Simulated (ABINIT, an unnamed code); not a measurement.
# RbBr (Pm-3m): the gap against temperature, part 5 of 5

Aim: how phonons shift the band gap of RbBr (Pm-3m), at zero temperature and above.

ABINIT 10.8.3; DFT LDA, scalar-relativistic, plane waves, PseudoDojo norm-conserving pseudopotentials.

So far. Step 13 (Band edges against temperature): At 0 K, on the mass shell, the valence top moves by +29 meV and the conduction bottom by -18 meV; Fan and Debye-Waller terms largely cancel. Step 14 (Electron-phonon self-energy): At 0 K, on the mass shell, the valence top moves by +47 meV and the conduction bottom by -18 meV; Fan and Debye-Waller terms largely cancel.

**16. The same in the unnamed code**

A second program on the same cell, potentials, cutoff and meshes tests the implementation of the phonon response, not its convergence. Its field response is summed in its own way.

This step: DFT LDA, scalar-relativistic, plane waves, PseudoDojo norm-conserving pseudopotentials (unnamed code).

Contents of input.yaml:

```yaml
crystal:
  lattice:
    - [3.9681122359, 0.0, 0.0]
    - [0.0, 3.9681122359, 0.0]
    - [0.0, 0.0, 3.9681122359]
  atoms:
    - { symbol: Rb, position: [0.0, 0.0, 0.0] }
    - { symbol: Br, position: [0.5, 0.5, 0.5] }
kpoints:
  mp_grid: { grid: [6, 6, 6] }
hamiltonian:
  xc: lda
  pseudopotentials: { kind: nc, accuracy: standard }
scf:
  occupations: { method: fixed }
output:
  eigenvalues: true
basis:
  ecutwfc: 489.805
phonons:
  method: dfpt
  dielectric: true
  rigid_motions: translations
  qmesh: [2, 2, 2]
  temperatures: { t_max: 1000, t_step: 50 }
  qpath:
    path:
      - [[0.0, 0.0, 0.0], [0.0, 0.5, 0.0], [0.5, 0.5, 0.0], [0.0, 0.0, 0.0], [0.5, 0.5, 0.5], [0.0, 0.5, 0.0]]
      - [[0.5, 0.5, 0.5], [0.5, 0.5, 0.0]]
    npoints: 10
```

Started as:

```console
> dft run input.yaml --threads 2 --pin off --max-ram 4096MiB --backend cpu --events-out ev --progress --plain --runs-dir out
```

What it wrote:

```text
Warning: basis.ecutwfc = 489.805 eV is below the records' recommended 598.650497 eV, and the density's cutoff is lower with it unless basis.ecutrho_ratio is high enough to keep the records' density cutoff: compare with a run at a higher cutoff
Engine: dft, aarch64-unknown-linux-gnu
Pseudopotentials: kind: nc
Pseudopotential: Rb, nc, valence charge 9, recommended cutoff 571.439111 eV (normal), Rb.nc.paw (PseudoDojo's, or run here from an input of PseudoDojo's; its table is named by hamiltonian.pseudopotentials.accuracy)
Pseudopotential: Br, nc, valence charge 7, recommended cutoff 598.650497 eV (normal), Br.nc.paw (PseudoDojo's, or run here from an input of PseudoDojo's; its table is named by hamiltonian.pseudopotentials.accuracy)
Functional definition: SPW92
  exchange = slater_x
  correlation = pw_c
Crystal: 2 atoms, lattice volume = 62.482 Å³
Basis set: ecut = 489.805 eV, 1551 PW (Γ), exchange–correlation on 60×60×60 points (8 copies of the dense FFT grid, shifted against one another)
Bands: 12, of which v1, the nominal top of the filled ones, is band 8 counted from 1 (7 counted from 0)
Symmetry: 48 space group operations
k-points: 40 of 216 (irreducible under 8 space group operations, time reversal used)
Non-local potential: Rb, projectors of the file, l = 0: 2, l = 1: 2, l = 2: 2
Non-local potential: Br, projectors of the file, l = 0: 2, l = 1: 2, l = 2: 2
Initial density: superposition of atomic densities (chi_scale 0.1, normalization cell, long waves kept (reshape's long-wave potential 0.00 eV rms))
Initial wavefunctions: pseudopotential atomic-orbital guess
Functional: x = slater, c = lda
SCF iter   1: F=—  HF=-1171.162924 eV  |F-HF|=—  |Δ(HF+E_count)|=         —  Δρ=3.28e-2  dr2=1.31e0  ethr=3.10e-3  ⟨swp⟩=5.5  Hψ=2877  notcnv=0  defer=13
preconditioner: auto → none  [insulator: Δε(μ)=3.052 eV  Ē_g=13.320 eV  n_scr=6 (ndim 8)  ℏωp=17.6 eV  f_vac=0.000  ε∞_Penn≈2.7]
SCF iter   2: F=—  HF=-1170.605626 eV  |F-HF|=—  |Δ(HF+E_count)|=   5.57e-1  Δρ=7.30e-3  dr2=4.37e-2  ethr=3.10e-3  ⟨swp⟩=3.0  Hψ=1341  notcnv=0  defer=41
SCF iter   3: F=—  HF=-1170.595671 eV  |F-HF|=—  |Δ(HF+E_count)|=   9.95e-3  Δρ=3.06e-3  dr2=4.98e-3  ethr=2.73e-4  ⟨swp⟩=2.0  Hψ=706  notcnv=0  defer=72
SCF iter   4: F=—  HF=-1170.595493 eV  |F-HF|=—  |Δ(HF+E_count)|=   1.78e-4  Δρ=6.75e-4  dr2=2.20e-4  ethr=3.11e-5  ⟨swp⟩=2.9  Hψ=678  notcnv=0  defer=74
SCF iter   5: F=—  HF=-1170.595539 eV  |F-HF|=—  |Δ(HF+E_count)|=   4.55e-5  Δρ=4.08e-5  dr2=9.04e-7  ethr=1.38e-6  ⟨swp⟩=1.9  Hψ=649  notcnv=0  defer=72
SCF iter   6: F=—  HF=-1170.595540 eV  |F-HF|=—  |Δ(HF+E_count)|=   1.06e-6  Δρ=5.74e-6  dr2=3.10e-8  ethr=5.65e-9  ⟨swp⟩=2.8  Hψ=794  notcnv=0  defer=16
SCF iter   7: F=—  HF=-1170.595540 eV  |F-HF|=—  |Δ(HF+E_count)|=   1.05e-8  Δρ=1.25e-6  dr2=1.21e-9  ethr=1.94e-10  ⟨swp⟩=2.1  Hψ=631  notcnv=0  defer=16
SCF iter   8: F=-1170.595540 eV  HF=-1170.595540 eV  |F-HF|=1.59e-12  |Δ(HF+E_count)|=  4.12e-10  Δρ=6.54e-8  dr2=2.78e-12  ethr=1.00e-12  ⟨swp⟩=10.7  Hψ=3755  notcnv=0
SCF 1 converged in 8 iterations: F = -1170.595540 eV  dr2 = 2.78e-12
DFPT response loops at Γ: preconditioner auto → none (the input reference at scf.mixing.eps_inf says where Resta's filter doesn't serve); β = 0.50; Broyden in place of MSR1
── the response to a field inside a basis, on 6×6×6 k-points: an SCF that follows is theirs, and a resumed run solves both again ──
Bands: 9, of which v1, the nominal top of the filled ones, is band 8 counted from 1 (7 counted from 0)
k-points: 10 of 216
Initial density: handed on by an earlier stage of this run
Initial wavefunctions: pseudopotential atomic-orbital guess (no wavefunctions were taken with the density)
Eigensolver: Dense (10 Hₖ)
SCF iter   1: F=—  HF=-1170.624300 eV  |F-HF|=—  |Δ(HF+E_count)|=         —  Δρ=9.73e-4  dr2=7.36e-5  ethr=1.00e-1
preconditioner: auto → none  [insulator: Δε(μ)=4.895 eV  Ē_g=12.297 eV  n_scr=6 (ndim 8)  ℏωp=17.6 eV  f_vac=0.000  ε∞_Penn≈3.0]
SCF iter   2: F=—  HF=-1170.624318 eV  |F-HF|=—  |Δ(HF+E_count)|=   1.73e-5  Δρ=4.70e-4  dr2=1.40e-5  ethr=4.60e-7
SCF iter   3: F=—  HF=-1170.624327 eV  |F-HF|=—  |Δ(HF+E_count)|=   9.29e-6  Δρ=5.68e-5  dr2=2.06e-7  ethr=8.72e-8
SCF iter   4: F=-1170.624327 eV  HF=-1170.624327 eV  |F-HF|=3.52e-11  |Δ(HF+E_count)|=   1.48e-7  Δρ=1.45e-6  dr2=5.52e-10  ethr=1.29e-9
SCF 1 converged in 4 iterations: F = -1170.624327 eV  dr2 = 5.52e-10
DFPT response loops at Γ: mixed as the last ones told, above
NSCF: frozen V_eff on 20 k-points
NSCF: frozen V_eff on 128 k-points
DFPT response loops at q = (0, 0, -0.5) (fractional): preconditioner auto → Resta (q_TF=auto, 2.174 Å⁻¹)  ε∞=3.8 (no band partly filled); β = 1.00, the filter's whole step (`scf.mixing.beta` (0.50) is not read by the response loops at its default; to damp them type it under 1.00, their step now; it binds the ground state too); Broyden in place of MSR1
NSCF: frozen V_eff on 128 k-points
DFPT response loops at q = (0, -0.5, -0.5) (fractional): preconditioner auto → none (the input reference at scf.mixing.eps_inf says where Resta's filter doesn't serve); β = 0.50; Broyden in place of MSR1
NSCF: frozen V_eff on 80 k-points
DFPT response loops at q = (-0.5, -0.5, -0.5) (fractional): mixed as the last ones told, above
SCF converged after 8 iterations
Free energy (F): -1170.595540 eV
Harris-Foulkes:  -1170.595540 eV  (|F-HF|=1.59e-12)
Internal energy: -1170.595540 eV  (E = F + TS)
E sigma→0 (E₀):  -1170.595540 eV
Fermi energy:    3.542541 eV
--- Per-component energies (eV) ---
  E_band       = -78.091634
  E_kinetic    = 318.897902
  E_local      = -484.580431  (includes V_loc(G=0)·N_el)
  E_nonlocal   = 30.229238
  E_hartree    = 150.891208
  E_xc         = -333.450853
  E_vxc        = -244.420792  (∫ρ·V_xc dr)
  E_ewald      = -852.582603
  E_smearing   = -0.000000  (= −TS)
  E_closure    = 0.000000  (closes the sum)
  Σ components = -1170.595540   (vs F -1170.595540, Δ=0.00e0)
--- Band table (eV; the first three rows and the last of 40) ---
  k-point 0: bands = [... 4 lower, -5.3093, 3.3869, 3.3869, 3.3869, 7.6501, 8.6938, 8.6938, 13.6815]
  k-point 1: bands = [... 4 lower, -5.2892, 2.7409, 3.3515, 3.3515, 8.4052, 8.9240, 9.4456, 13.5303]
  k-point 2: bands = [... 4 lower, -5.2499, 1.7977, 3.2763, 3.2763, 9.5683, 9.8568, 10.9842, 13.0911]
  k-point 39: bands = [... 4 lower, -5.6365, 1.8404, 1.8404, 1.8404, 11.9322, 11.9322, 11.9322, 13.3240]
--- Phonons (Γ-DFPT): 2 representative perturbations + reference, on 40 of 216 k-points (Σ response iterations 6) ---
  k mesh reduced under 8 symmetry operations, with k and −k counted as one. Each operation leaves every solved perturbation unchanged. A smaller set is not considered because the run solves the response to a homogeneous field
  ASR residual: 7.462e-5 → 0.000e0 eV/Å²; symmetrization residual: 1.149e-5 eV/Å²
  ASR residual per site (eV/Å²): 7.46e-5 3.85e-5
  Γ frequencies (cm⁻¹): 0.00 0.00 0.00 88.33 88.33 88.33
  ε∞ (high-frequency dielectric tensor):
        3.165386     0.000000     0.000000
        0.000000     3.165386     0.000000
        0.000000     0.000000     3.165386
  ε⁰ (static dielectric tensor: ions relaxed, cell fixed):
        6.845452     0.000000    -0.000000
        0.000000     6.845452    -0.000000
       -0.000000    -0.000000     6.845452
  ε⁰ − ε∞ (ionic part):
        3.680066     0.000000    -0.000000
        0.000000     3.680066    -0.000000
       -0.000000    -0.000000     3.680066
  softest optical mode at Γ: 88.33 cm⁻¹; the repairs (sum rule, projections) moved no ω² at Γ by more than (0.69 cm⁻¹)²
  Born effective charges Z* (e; rows j = field, columns β = displacement):
    site 0:
         1.22704    0.00000    0.00000
        -0.00000    1.22704    0.00000
         0.00000    0.00000    1.22704
    site 1:
        -1.22704   -0.00000    0.00000
         0.00000   -1.22704    0.00000
         0.00000    0.00000   -1.22704
  Z* charge neutrality: 4.080e-3 e pre-enforcement
  solved inside a basis spanned on kpoints, on 6×6×6 k-points, its susceptibility summed on 10×10×10: ε∞ is read to err by 8.1e-3, Z* by 1.2e-2 e (field_mesh: kpoints solves on kpoints); Z* is corrected for what the basis lacks
  optical modes at Γ without the LO–TO term, one row a degenerate level:
      ω (cm⁻¹)  modes    IR ((D/Å)²/amu)
         88.33      3             2.5234
  optical modes at Γ + LO–TO along q̂ = [1.0000, 0.0000, 0.0000]:
      ω (cm⁻¹)  modes    IR ((D/Å)²/amu)
         88.33      2             1.6823
        129.90      1             0.8411
  optical modes at Γ + LO–TO along q̂ = [0.0000, 1.0000, 0.0000]:
      ω (cm⁻¹)  modes    IR ((D/Å)²/amu)
         88.33      2             1.6823
        129.90      1             0.8411
  optical modes at Γ + LO–TO along q̂ = [0.0000, 0.0000, 1.0000]:
      ω (cm⁻¹)  modes    IR ((D/Å)²/amu)
         88.33      2             1.6823
        129.90      1             0.8411
--- Phonons (arbitrary-q DFPT): 4 irreducible q on the 2×2×2 mesh ---
  q = [0.0000, 0.0000, 0.0000] (star 1, of the zone-centre solve; hermiticity 1.94e-5, symmetrization 2.64e-14): -0.00 -0.00 -0.00 88.33 88.33 88.33
  q = [0.0000, 0.0000, -0.5000] (star 3, 4 solved perturbations in 208 linear systems a pass and spin channel, the states on 64 of 216 k-point pairs; hermiticity 9.63e-14, symmetrization 3.40e-13): 57.49 57.49 64.67 64.67 103.76 104.26
  q = [0.0000, -0.5000, -0.5000] (star 3, 4 solved perturbations in 208 linear systems a pass and spin channel, the states on 64 of 216 k-point pairs; hermiticity 8.73e-7, symmetrization 1.34e-13): 53.46 58.55 64.58 64.58 104.56 104.56
  q = [-0.5000, -0.5000, -0.5000] (star 1, 2 solved perturbations on 40 of 216 k-point pairs; hermiticity 6.71e-14, symmetrization 6.31e-13): 79.57 79.57 79.57 91.56 91.56 91.56
  sum rule: each row above includes the acoustic sum rule's correction from the zone centre's row sums; it moved no ω² by more than (0.49 cm⁻¹)²
  mesh force constants: q→R imaginary residual 1.61e-17; ASR residual 7.462e-5 → 0.000e0 eV/Å²; symmetrization residual 1.998e-15 eV/Å²
  interpolated dispersion: 63 rows × 6 modes
  density of states and harmonic sums: on the 16×16×16 q-mesh, interpolated from the force constants of a 2×2×2 supercell (with the dipole–dipole term)
  largest difference from the sums on the solved wave vectors: F 9.15e-2 eV, S 1.24e-4 and C_V 3.22e-5 eV/K
  zero-point energy: 0.028147 eV/cell   skipped modes (ω ≤ 0): 3   left out of the sums: 1.22e-4 of the cell's modes: C_V's classical limit lies that fraction below 3 k_B per atom; for a crystal, a wire or a layer, F and S can be off by more, and a phonons.interpolated_qmesh denser along its periods is the remedy for the sampling
```

Wall time 44 s (2 threads of Arm Neoverse N1, shared host); peak memory 0.43 GiB.

This step gave:

```
sum-rule residual before enforcement             : 7.46e-5 eV/Å²
miss of the charge sum rule                      : 0.004080 e
estimated error of the dielectric tensor         : 0.008083
estimated error of the Born charges              : 0.01248 e
mean frequency                                   : 75.7 cm⁻¹
Debye temperature (second moment)                : 146 K
logarithmic mean frequency                       : 72.3 cm⁻¹
mean high-frequency dielectric constant          : 3.165
largest Born charge in size (third of the trace) : 1.227 e
mean static dielectric constant                  : 6.846
highest mode moved by the LO-TO term             : 129.9 cm⁻¹
vibrational entropy at 300 K                     : 51.49 J/(mol atoms K)
```

Transverse modes. Lines of the infrared spectrum (strongest = 100):

```
position (cm⁻¹)  label  IR intensity ((D/Å)²/amu), degenerate modes summed, relative
             88    T1u                                                           100
```

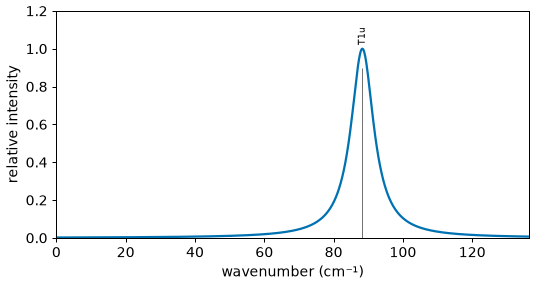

The infrared spectrum, broadened with Lorentzians of width 8 cm⁻¹; bars mark the lines.

**17. Side by side: ABINIT PseudoDojo and the unnamed code, PseudoDojo**

Numbers from this step:

| Quantity | Value |
| --- | --- |
| root-mean-square difference | 0 cm⁻¹ |
| largest difference | 0.01 cm⁻¹ |
| root-mean-square difference on the path | 0 cm⁻¹ |
| largest difference on the path | 0.2 cm⁻¹ |

The two runs side by side. Further quantities:

```
                                                                               quantity  ABINIT PseudoDojo  unnamed, PseudoDojo
                                                                                mean ε∞              3.175               3.165
largest Born charge in size (e; the first before, the second after the charge sum rule)              1.234               1.227
```

The interpolated bands of the two lie on top of each other.

At the solved wavevectors the largest difference (acoustic modes at Γ apart) is 0.010 % of the highest mode.

**18. Summary of results**

| Quantity | Value |
| --- | --- |
| space group after relaxation | Pm-3m |
| volume per atom | 31.2 Å³ |
| highest optical zone-centre mode (no LO-TO term) | 88.3 cm⁻¹ |
| highest mode moved by the LO-TO term | 130.1 cm⁻¹ |
| mean high-frequency dielectric constant | 3.17 |
| largest Born charge in size (third of the trace) | 1.23 e |
| mean static dielectric constant | 6.88 |
| q mesh | 2×2×2 |
| lowest mode on the q mesh (acoustic ones at the zone centre apart) | 53.5 cm⁻¹ |
| zero-point energy per atom | 14.1 meV |
| heat capacity at 300 K | 24.7 J/(mol atoms K) |
| vibrational entropy at 300 K | 51.5 J/(mol atoms K) |
| Kohn-Sham gap on the mesh | 4.11 eV |
| zero-point shift of the gap | -65 meV |
| shift of the gap at 300 K | -273 meV |
| imaginary modes on the q mesh | none |
| largest difference from the unnamed code, PseudoDojo | 0.01 cm⁻¹ |

Electron-phonon coupling alone, on the mass shell and without the expansion of the lattice, changes the 4.11 eV Kohn-Sham gap of RbBr (Pm-3m) by -65 meV at 0 K and by -273 meV at 300 K, in the last sum; the other sums gave -13, -37 and -47 meV at 0 K, so the value is not converged. At the LDA level the optical modes of RbBr (Pm-3m) at the zone centre (no LO-TO term) lie at 88 cm⁻¹. The base run prints -1.0 GPa, mostly the error of a finite basis; the relaxation, with a smoothed cutoff, had brought the cell to rest. Along the directions run, the highest mode that the macroscopic field moves lies at 130 cm⁻¹. Lattice motion raises the mean dielectric constant from 3.175 to 6.884. The Born charge of Br is -1.234 e against a formal charge of -1, somewhat above it. The Lyddane-Sachs-Teller relation holds: (ωLO/ωTO)² is 2.17 and ε₀/ε∞ is 2.17. ABINIT PseudoDojo and the unnamed code, PseudoDojo agree to 0.01 cm⁻¹ (0.010 % of the highest mode compared) on all solved modes but the acoustic ones at Γ, without the LO-TO term. These are harmonic frequencies at zero temperature: anharmonic shifts and linewidths and thermal expansion are left out. The unnamed code warns that the cutoff lies 18 % under the one recommended for these files; agreement at one cutoff is not convergence. The q mesh stands for a supercell only 7.9 Å across, so branches between the solved wavevectors are rough. The structure comes from a database by way of an earlier relaxation and need not be the phase that is stable at ambient conditions.

[Host names and launcher messages were left out of these logs when they were recorded.]

[Logs are printed without paths, hosts, clocks, repeated set-up lines and the standing remarks that a program may print on its own settings, such as how far it seeks lower states.]

[Hosts, paths, dates, database ids (printed as entryN), source tags and the programs' standing remarks are cut or masked in the printed files.]
